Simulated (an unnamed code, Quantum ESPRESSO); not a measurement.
# Optical response of a layer of WSeS (model structure)

A sheet has no bulk dielectric constant, so the results for WSeS (model structure) are given per area. The cell was made here by substitution or stacking, whether or not such a phase is known. The cell is first relaxed with the unnamed code.

Method: DFT, PBE, plane waves with norm-conserving potentials (PseudoDojo), scalar-relativistic, independent-particle optical response without local fields and without the non-local commutator, in Quantum ESPRESSO 7.5.

### 1. The starting structure

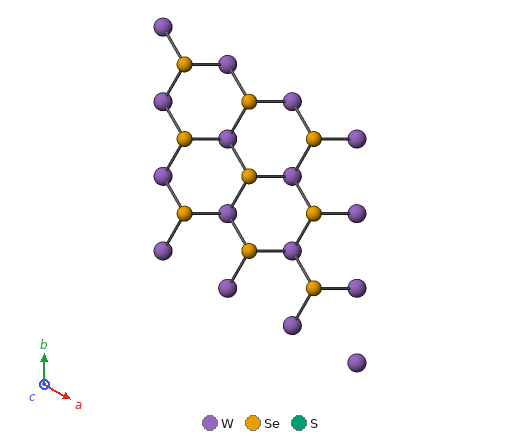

Start, viewed from above; tungsten purple, selenium orange, sulfur teal. 3×3×1 cells are drawn. Bonds to atoms that aren't drawn are left out. S lies hidden behind other atoms in this view. Some periodic images of atoms are drawn too.

The cell holds 3 atoms: 1 W, 1 Se and 1 S. Its edges and angles: a = 3.295 Å, b = 3.295 Å, c = 30.277 Å, α = 90.0°, β = 90.0°, γ = 120.0°. The S of the upper face replaced by Se in a single layer of WS2. Vacuum lies along c. The height across the vacuum is the one that the program set for its solve, not the one typed.

### 2. Relaxation

The structure was built or cut out here, so it is relaxed before any spectrum is computed.

This step: DFT, PBE, plane-wave PAW, default files, scalar-relativistic, relaxation (unnamed code).

input.yaml reads:

```yaml
crystal:
  lattice:
    - [3.2954032283, -2.9e-09, 0.0]
    - [-1.6477016117, 2.8539029129, 0.0]
    - [0.0, 0.0, 19.125]
  atoms:
    - { symbol: W, position: [0.0, 0.0, 0.5] }
    - { symbol: Se, position: [0.3333333333, 0.6666666667, 0.58466425] }
    - { symbol: S, position: [0.3333333333, 0.6666666667, 0.41533575] }
  periodic: [true, true, false]
kpoints:
  mp_grid: { grid: [8, 8, 1] }
scf:
  occupations: { method: fermi_dirac, width: 0.05 }
hamiltonian:
  xc: pbe
output:
  forces: true
  stress: true
relax:
  f_tol: 0.02
  max_steps: 50
  cell: {}
```

Command:

```bash
$ dft run input.yaml --threads 4 --pin off --max-ram 8192MiB --backend cpu --events-out ev --progress --plain --runs-dir out
```

Numbers of over 12 decimals in the logs are rounded to 6 here.

The log of the run:

```text
Warning: crystal.periodic: the lattice vector that does not repeat stood 0.000° off the slab's normal, 19.125 Å along it as the deck builds it. The run solves the slab on a vector along the normal, 30.277 Å long, with every atom where it was (on the deck's vector they left 15.89 Å outside them, and the widest stretch free of ions among them is 1.62 Å). A fractional position that the run reports is one of the run's ce [...]
crystal.periodic: the lattice vector that does not repeat stood 0.000° off the slab's normal, 19.125 Å along it as the deck builds it. The run solves the slab on a vector along the normal, 30.277 Å long, with every atom where it was (on the deck's vector they left 15.89 Å outside them, and the widest stretch free of ions among them is 1.62 Å). A fractional position that the run reports is one of the run's cell, which [...]
Engine: dft, aarch64-unknown-linux-gnu
Pseudopotentials: kind: paw
Pseudopotential: W, paw, valence charge 14, recommended cutoff 420 eV (normal), W.paw
Pseudopotential: Se, paw, valence charge 16, recommended cutoff 420 eV (normal), Se.paw
Pseudopotential: S, paw, valence charge 6, recommended cutoff 420 eV (normal), S.paw
Functional definition: PBE
  parameter kappa = 0.804
  parameter beta = 0.066725
  exchange = pbe_x(kappa = kappa, mu = beta*pi^2/3)
  correlation = pbe_c(beta = beta)
Crystal: 3 atoms, lattice volume = 284.746 Å³
Basis set: ecut = 420 eV, 5693 PW (Γ), exchange–correlation on 48×48×432 points (8 copies of the dense FFT grid, shifted against one another)
Bands: 22, of which v1, the nominal top of the filled ones, is band 18 counted from 1 (17 counted from 0)
Symmetry: 6 space group operations
Space group: P3m1 (ITA 156), of the structure as read, at distance tolerance 6.6e-5 Å
k-points: 10 of 64 (time reversal used)
Non-local potential: W, projectors of the file, l = 0: 3, l = 1: 2, l = 2: 2, l = 3: 1
Non-local potential: Se, projectors of the file, l = 0: 2, l = 1: 2, l = 2: 3, l = 3: 1
Non-local potential: S, projectors of the file, l = 0: 2, l = 1: 2, l = 2: 2
PAW form: soft (Blöchl's): semilocal exchange-correlation on the pseudo side does not see the compensation charge
PAW one-centre angular grid: W, 590 points (default); XC on 64 Gauss nodes
PAW one-centre angular grid: Se, 590 points (default); XC on 64 Gauss nodes
PAW one-centre angular grid: S, 110 points (default); XC on 64 Gauss nodes
Initial density: superposition of atomic densities (neutral atoms: chi_scale 0, normalization atom), corrected by the library's trained network
Initial wavefunctions: pseudopotential atomic-orbital guess
Functional: x = pbe(κ = 0.804, μ = 0.219515), c = pbe(β = 0.066725)
SCF iter   1: F=—  HF=-16757.893796 eV  |F-HF|=—  |Δ(HF+E_count)|=         —  Δρ=2.69e-3  dr2=1.28e-1  ethr=1.77e-3  ⟨swp⟩=13.5  Hψ=1673  notcnv=0
preconditioner: auto → Resta (q_TF=auto, 1.933 Å⁻¹)  ε∞=2.3  [insulator: Δε(μ)=1.826 eV  Ē_g=8.265 eV  σ=0.050 eV  W_gap=1.00  n_scr=18 (ndim 8)  ℏωp=9.3 eV  f_vac=0.768  D(μ)=0.00/eV (n_scr^D=0)  ε∞_Penn≈2.3  vacuum switching on, ρ_ref=5.0e-3 e/Å³]
SCF iter   2: F=—  HF=-16757.917469 eV  |F-HF|=—  |Δ(HF+E_count)|=   2.37e-2  Δρ=3.30e-3  dr2=2.99e-1  ethr=3.56e-4  ⟨swp⟩=4.2  Hψ=515  notcnv=0  recentre
SCF iter   3: F=—  HF=-16757.888460 eV  |F-HF|=—  |Δ(HF+E_count)|=   2.90e-2  Δρ=1.33e-3  dr2=4.00e-3  ethr=3.56e-4  ⟨swp⟩=3.1  Hψ=348  notcnv=0
SCF iter   4: F=—  HF=-16757.892529 eV  |F-HF|=—  |Δ(HF+E_count)|=   4.07e-3  Δρ=5.20e-4  dr2=2.10e-3  ethr=1.11e-5  ⟨swp⟩=3.3  Hψ=500  notcnv=0
SCF iter   5: F=—  HF=-16757.892285 eV  |F-HF|=—  |Δ(HF+E_count)|=   2.44e-4  Δρ=1.79e-4  dr2=3.66e-4  ethr=5.82e-6  ⟨swp⟩=2.9  Hψ=322  notcnv=0
SCF iter   6: F=—  HF=-16757.892242 eV  |F-HF|=—  |Δ(HF+E_count)|=   4.32e-5  Δρ=9.43e-5  dr2=3.05e-5  ethr=1.02e-6  ⟨swp⟩=3.2  Hψ=370  notcnv=0
SCF iter   7: F=—  HF=-16757.892198 eV  |F-HF|=—  |Δ(HF+E_count)|=   4.38e-5  Δρ=1.67e-5  dr2=3.36e-6  ethr=8.47e-8  ⟨swp⟩=3.6  Hψ=525  notcnv=0
SCF iter   8: F=-16757.892198 eV  HF=-16757.892198 eV  |F-HF|=1.69e-8  |Δ(HF+E_count)|=   1.46e-7  Δρ=3.67e-6  dr2=8.59e-8  ethr=2.78e-10  ⟨swp⟩=7.4  Hψ=1400  notcnv=0
SCF 1 converged in 8 iterations: F = -16757.892198 eV  dr2 = 8.59e-8
  greatest PAW one-centre occupation: 1.000 electrons in one spin orbital (limit 2), on the Se atom at site 1 (counted from 0), in its partial waves of l = 2
relax step   1: F+E_penalty+E_count = -16757.89219756 eV  Δ(F+E_penalty+E_count) = +0.000e0 eV  max|allowed force component| = 2.490e0 eV/Å  Δτ_max = 0.0000 Å  P = -1.885 N/m  Ω = 284.746 Å³  fix = [c, alpha, beta]  reactions: c -0.000 N/m  (8 SCF iters, dr2 threshold 1.00e-7 eV, accepted)
Crystal: 3 atoms, lattice volume = 275.508 Å³
Basis set: ecut = 420 eV, 5477 PW (Γ), exchange–correlation on 48×48×432 points (8 copies of the dense FFT grid, shifted against one another)
Initial density: handed on by an earlier stage of this run
Initial wavefunctions: those handed on with the density
iter 1 solved again at ethr=1.87e-4 eV; its pass at ethr=3.10e-3 eV (dr2=6.72e-2 eV) is discarded
SCF iter   1: F=—  HF=-16757.976527 eV  |F-HF|=—  |Δ(HF+E_count)|=         —  Δρ=3.35e-3  dr2=6.97e-2  ethr=1.87e-4  ⟨swp⟩=2.7  Hψ=1982  notcnv=0
preconditioner: auto → Resta (q_TF=auto, 1.944 Å⁻¹)  ε∞=2.3  [insulator: Δε(μ)=1.791 eV  Ē_g=8.419 eV  σ=0.050 eV  W_gap=1.00  n_scr=18 (ndim 8)  ℏωp=9.5 eV  f_vac=0.766  D(μ)=0.00/eV (n_scr^D=0)  ε∞_Penn≈2.3  vacuum switching on, ρ_ref=5.1e-3 e/Å³]
SCF iter   2: F=—  HF=-16757.982209 eV  |F-HF|=—  |Δ(HF+E_count)|=   5.68e-3  Δρ=2.72e-3  dr2=1.69e-1  ethr=1.87e-4  ⟨swp⟩=3.8  Hψ=413  notcnv=0  recentre
SCF iter   3: F=—  HF=-16757.969265 eV  |F-HF|=—  |Δ(HF+E_count)|=   1.29e-2  Δρ=1.94e-3  dr2=1.58e-2  ethr=1.87e-4  ⟨swp⟩=3.2  Hψ=376  notcnv=0
SCF iter   4: F=—  HF=-16757.967807 eV  |F-HF|=—  |Δ(HF+E_count)|=   1.46e-3  Δρ=4.39e-4  dr2=9.53e-4  ethr=4.38e-5  ⟨swp⟩=2.3  Hψ=363  notcnv=0
SCF iter   5: F=—  HF=-16757.967870 eV  |F-HF|=—  |Δ(HF+E_count)|=   6.33e-5  Δρ=2.02e-4  dr2=1.53e-4  ethr=2.65e-6  ⟨swp⟩=3.1  Hψ=409  notcnv=0
SCF iter   6: F=—  HF=-16757.967881 eV  |F-HF|=—  |Δ(HF+E_count)|=   1.08e-5  Δρ=7.36e-5  dr2=5.69e-5  ethr=4.26e-7  ⟨swp⟩=3.2  Hψ=387  notcnv=0
SCF iter   7: F=—  HF=-16757.967878 eV  |F-HF|=—  |Δ(HF+E_count)|=   3.29e-6  Δρ=2.10e-5  dr2=1.18e-6  ethr=1.58e-7  ⟨swp⟩=2.6  Hψ=311  notcnv=0
SCF iter   8: F=-16757.967879 eV  HF=-16757.967878 eV  |F-HF|=9.84e-8  |Δ(HF+E_count)|=   5.66e-7  Δρ=7.22e-6  dr2=1.03e-7  ethr=8.33e-10  ⟨swp⟩=8.7  Hψ=1176  notcnv=0
SCF 2 converged in 8 iterations: F = -16757.967879 eV  dr2 = 1.03e-7
relax step   2: F+E_penalty+E_count = -16757.96787855 eV  Δ(F+E_penalty+E_count) = -7.568e-2 eV  max|allowed force component| = 1.649e0 eV/Å  Δτ_max = 0.0975 Å  P = +0.427 N/m  Ω = 275.508 Å³  energy of the carried Pulay correction = +3.131e-4 eV  fix = [c, alpha, beta]  reactions: c +0.000 N/m  (8 SCF iters, dr2 threshold 3.00e-7 eV, accepted)
Crystal: 3 atoms, lattice volume = 277.999 Å³
Basis set: ecut = 420 eV, 5537 PW (Γ), exchange–correlation on 48×48×432 points (8 copies of the dense FFT grid, shifted against one another)
iter 1 solved again at ethr=2.59e-5 eV; its pass at ethr=3.10e-3 eV (dr2=9.34e-3 eV) is discarded
SCF iter   1: F=—  HF=-16758.018971 eV  |F-HF|=—  |Δ(HF+E_count)|=         —  Δρ=1.34e-3  dr2=8.61e-3  ethr=2.59e-5  ⟨swp⟩=3.3  Hψ=1862  notcnv=0
preconditioner: auto → Resta (q_TF=auto, 1.941 Å⁻¹)  ε∞=2.3  [insulator: Δε(μ)=1.987 eV  Ē_g=8.400 eV  σ=0.050 eV  W_gap=1.00  n_scr=18 (ndim 8)  ℏωp=9.4 eV  f_vac=0.768  D(μ)=0.00/eV (n_scr^D=0)  ε∞_Penn≈2.3  vacuum switching on, ρ_ref=5.1e-3 e/Å³]
SCF iter   2: F=—  HF=-16758.019346 eV  |F-HF|=—  |Δ(HF+E_count)|=   3.75e-4  Δρ=8.82e-4  dr2=1.75e-2  ethr=2.39e-5  ⟨swp⟩=2.7  Hψ=354  notcnv=0
SCF iter   3: F=—  HF=-16758.017912 eV  |F-HF|=—  |Δ(HF+E_count)|=   1.43e-3  Δρ=5.59e-4  dr2=1.11e-3  ethr=2.39e-5  ⟨swp⟩=2.8  Hψ=337  notcnv=0
SCF iter   4: F=—  HF=-16758.017850 eV  |F-HF|=—  |Δ(HF+E_count)|=   6.23e-5  Δρ=1.58e-4  dr2=6.92e-5  ethr=3.09e-6  ⟨swp⟩=3.2  Hψ=365  notcnv=0
SCF iter   5: F=—  HF=-16758.017848 eV  |F-HF|=—  |Δ(HF+E_count)|=   2.54e-6  Δρ=3.05e-5  dr2=3.48e-6  ethr=1.92e-7  ⟨swp⟩=3.1  Hψ=420  notcnv=0
SCF iter   6: F=—  HF=-16758.017848 eV  |F-HF|=—  |Δ(HF+E_count)|=   8.36e-7  Δρ=1.63e-5  dr2=1.93e-6  ethr=9.67e-9  ⟨swp⟩=3.4  Hψ=441  notcnv=0
SCF iter   7: F=-16758.017848 eV  HF=-16758.017848 eV  |F-HF|=1.42e-7  |Δ(HF+E_count)|=   1.26e-7  Δρ=7.04e-6  dr2=2.87e-7  ethr=8.33e-10  ⟨swp⟩=6.0  Hψ=1194  notcnv=0
SCF 3 converged in 7 iterations: F = -16758.017848 eV  dr2 = 2.87e-7
relax step   3: F+E_penalty+E_count = -16758.01784821 eV  Δ(F+E_penalty+E_count) = -4.997e-2 eV  max|allowed force component| = 8.784e-2 eV/Å  Δτ_max = 0.0387 Å  P = -0.349 N/m  Ω = 277.999 Å³  energy of the carried Pulay correction = +2.277e-4 eV  fix = [c, alpha, beta]  reactions: c -0.000 N/m  (7 SCF iters, dr2 threshold 3.00e-7 eV, accepted)
[...]
relax step   4: F+E_penalty+E_count = -16758.01828638 eV  Δ(F+E_penalty+E_count) = -4.382e-4 eV  max|allowed force component| = 4.511e-2 eV/Å  Δτ_max = 0.0063 Å  P = +0.073 N/m  Ω = 277.468 Å³  energy of the carried Pulay correction = +2.458e-4 eV  fix = [c, alpha, beta]  reactions: c +0.000 N/m  (6 SCF iters, dr2 threshold 3.00e-7 eV, accepted)
[...]
relax step   5: F+E_penalty+E_count = -16758.01839921 eV  Δ(F+E_penalty+E_count) = -1.128e-4 eV  max|allowed force component| = 4.818e-3 eV/Å  Δτ_max = 0.0031 Å  P = +0.028 N/m  Ω = 277.281 Å³  energy of the carried Pulay correction = +2.522e-4 eV  fix = [c, alpha, beta]  reactions: c +0.000 N/m  (6 SCF iters, dr2 threshold 1.27e-7 eV, accepted)
Initial wavefunctions: pseudopotential atomic-orbital guess (no wavefunctions were taken with the density)
iter 1 solved again at ethr=1.28e-7 eV; its pass at ethr=3.10e-3 eV (dr2=4.60e-5 eV) is discarded
SCF iter   1: F=—  HF=-16758.018158 eV  |F-HF|=—  |Δ(HF+E_count)|=         —  Δρ=1.93e-5  dr2=1.61e-7  ethr=1.28e-7  ⟨swp⟩=6.4  Hψ=2773  notcnv=0
preconditioner: auto → Resta (q_TF=auto, 1.941 Å⁻¹)  ε∞=2.3  [insulator: Δε(μ)=1.992 eV  Ē_g=8.431 eV  σ=0.050 eV  W_gap=1.00  n_scr=18 (ndim 8)  ℏωp=9.5 eV  f_vac=0.767  D(μ)=0.00/eV (n_scr^D=0)  ε∞_Penn≈2.3  vacuum switching on, ρ_ref=5.2e-3 e/Å³]
SCF iter   2: F=—  HF=-16758.018144 eV  |F-HF|=—  |Δ(HF+E_count)|=   1.44e-5  Δρ=9.91e-6  dr2=4.23e-8  ethr=4.47e-10  ⟨swp⟩=5.1  Hψ=680  notcnv=0
SCF iter   3: F=—  HF=-16758.018144 eV  |F-HF|=—  |Δ(HF+E_count)|=   3.37e-8  Δρ=1.91e-6  dr2=6.32e-8  ethr=1.17e-10  ⟨swp⟩=2.9  Hψ=436  notcnv=0
SCF iter   4: F=—  HF=-16758.018144 eV  |F-HF|=—  |Δ(HF+E_count)|=   4.31e-9  Δρ=1.08e-6  dr2=9.62e-9  ethr=1.17e-10  ⟨swp⟩=2.9  Hψ=322  notcnv=0
SCF iter   5: F=—  HF=-16758.018144 eV  |F-HF|=—  |Δ(HF+E_count)|=  1.06e-10  Δρ=3.69e-7  dr2=4.16e-10  ethr=2.67e-11  ⟨swp⟩=2.7  Hψ=327  notcnv=0
SCF iter   6: F=—  HF=-16758.018144 eV  |F-HF|=—  |Δ(HF+E_count)|=  4.62e-10  Δρ=1.63e-7  dr2=1.16e-10  ethr=1.16e-12  ⟨swp⟩=3.5  Hψ=412  notcnv=0
SCF iter   7: F=-16758.018144 eV  HF=-16758.018144 eV  |F-HF|=1.96e-10  |Δ(HF+E_count)|=  3.35e-10  Δρ=2.85e-8  dr2=2.56e-12  ethr=1.00e-12  ⟨swp⟩=9.7  Hψ=1546  notcnv=0
SCF 6 converged in 7 iterations: F = -16758.018144 eV  dr2 = 2.56e-12
relax step   6: F+E_penalty+E_count = -16758.01814405 eV  Δ(F+E_penalty+E_count) = +2.552e-4 eV  max|allowed force component| = 4.699e-3 eV/Å  Δτ_max = 0.0000 Å  P = +0.028 N/m  Ω = 277.281 Å³  fix = [c, alpha, beta]  reactions: c +0.000 N/m  stress off target by 2.80e-2 N/m on what of the cell is left free  SCF on the basis re-selected at this cell (its energy is not comparable with the rows above)  (7 SCF iters)
basis re-selected at this cell: Δ(F+E_penalty+E_count) = +2.552e-4 eV, ΔP = +0.000 N/m vs the last step (what re-selecting the basis moved, of the pressure what is left beyond the Pulay correction that the steps carried, after the strain that the cell walked since its last selection, with what the two solves' SCF thresholds leave and, on support functions, any second-order correction that the steps lacked; it is no m [...]
SCF converged after 7 iterations
Free energy (F): -16758.018144 eV
Harris-Foulkes:  -16758.018144 eV  (|F-HF|=1.96e-10)
Internal energy: -16758.018144 eV  (E = F + TS)
E sigma→0 (E₀):  -16758.018144 eV
Fermi energy:    -4.541011 eV
--- Per-component energies (eV) ---
  E_band       = -1142.290835
  E_kinetic    = 676.324109
  E_local      = -81056.685168  (includes V_loc(G=0)·N_el)
  E_nonlocal   = -566.418834
  E_hartree    = 40070.426129
  E_xc         = -468.650974
  E_vxc        = -424.954274  (∫ρ·V_xc dr)
  E_paw        = -11074.239669  (= ΣΔE_a)
  E_vpaw       = 88.591975  (= ΣTr[D̂ρ^β])
  E_aug_tail   = -0.000670  (compensation charges beyond the density's cutoff)
  E_ewald      = 35661.226933
  E_smearing   = -0.000000  (= −TS)
  E_closure    = 0.000000  (closes the sum)
  Σ components = -16758.018144   (vs F -16758.018144, Δ=0.00e0)
--- Forces (eV/Å), atoms counted from 1 ---
  atom   1  W     -0.00000000     0.00000000    -0.00347107
  atom   2  Se     0.00000000    -0.00000000    -0.00122849
  atom   3  S      0.00000000     0.00000000     0.00469919
  max |Σ_I F_I| component: 3.76e-7 eV/Å
--- 2D stress c σ (N/m, compression-positive) ---
        0.028016      -0.000000      -0.000000
       -0.000000       0.028016       0.000000
       -0.000000       0.000000       0.000000
  P = ½ c Tr σ = 0.0280 N/m
--- Relaxed structure (5 steps of the walk, 5 accepted, 1 SCFs on fresh bases) ---
  F+E_penalty+E_count = -16758.01814405 eV   max|allowed force component| = 4.699e-3 eV/Å   (the final SCF, on the basis selected at the relaxed cell)
  cell:  # Å, volume = 277.2810 Å³
    - [3.251919, -2.8267095678024446e-9, 0]
    - [-1.625959, 2.816244, 0]
    - [0, 0, 30.276815125]
  atoms:
    - { symbol: W, position: [-1.4171111916742742e-18, -3.8702515140108435e-17, 0.313901] }
    - { symbol: Se, position: [0.333333, 0.666667, 0.370481] }
    - { symbol: S, position: [0.333333, 0.666667, 0.263124] }
```

Elapsed: 8.2 s, on 4 threads of Arm Neoverse V2, shared host; peak memory 0.54 GiB.

With the open boundary the program solves in a cell lengthened to 30.3 Å along the normal; volumes below are of that cell.

Step by step:

```csv
step,energy less that of the first step (eV),largest force component (eV/Å),volume (Å³)
1,0.0000,2.4901,284.75
2,-0.0757,1.6489,275.51
3,-0.1256,0.0878,278.00
4,-0.1261,0.0451,277.47
5,-0.1262,0.0048,277.28
6*,-0.1259,0.0047,277.28
```

Relaxation steps marked * repeat the geometry before them on a plane-wave basis chosen anew for their cell, so energy and pressure can jump there.

Forces are held to the 6 operations that the run works with; a distortion that breaks them can't arise in this run.

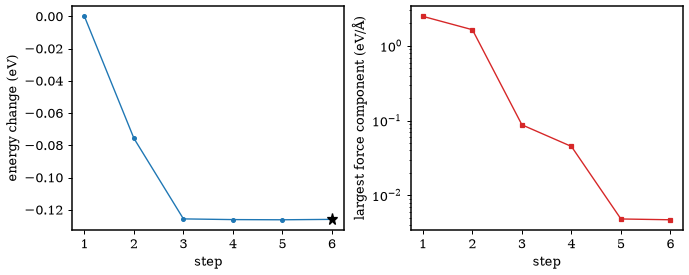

Energy and largest force along the relaxation. Stars mark steps on a basis chosen anew.

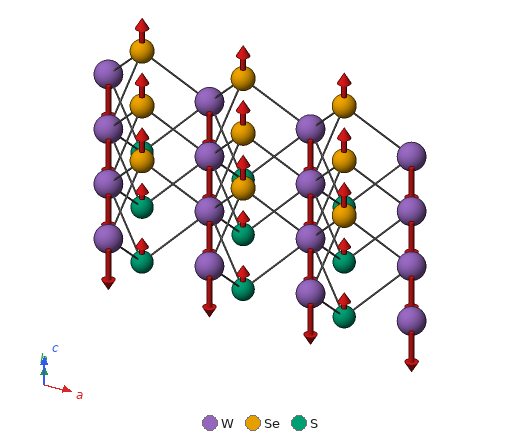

Displacements in the relaxation, exaggerated, measured against the changing cell; the longest in the cell stands for 0.06 Å. Bonds to atoms that aren't drawn are left out. 3×3×1 cells are drawn. Some periodic images of atoms are drawn too.

```csv
cell as run,before,after,change
a (Å),3.295,3.252,-1.3 %
b (Å),3.295,3.252,-1.3 %
```

The atoms that moved most (Å, along periodic axes as changes of fractional coordinates times the final cell, across vacuum about the mean position):

```
atom     dx     dy      dz  length
  W1  0.000  0.000  -0.059   0.059
 Se2  0.000  0.000   0.035   0.035
  S3  0.000  0.000   0.023   0.023
```

Final coordinates:

```xyz
3
Lattice="3.2519 0.0000 0.0000 -1.6260 2.8162 0.0000 0.0000 0.0000 30.2768" Properties=species:S:1:pos:R:3
W     0.0000    0.0000    9.5039
Se    0.0000    1.8775   11.2170
S     0.0000    1.8775    7.9666
```

The relaxation ends with a largest force component of 0.0047 eV/Å.

[end of part 1 of 4]

[Machine, clock, banner and «Message from routine» lines are left out of the logs.]

[Logs are printed without paths, hosts, clocks, repeated set-up lines and the standing remarks that a program may print on its own settings, such as how far it seeks lower states.]

[Hosts, paths, dates, database ids (printed as entryN), source tags and the programs' standing remarks are cut or masked in the printed files.]
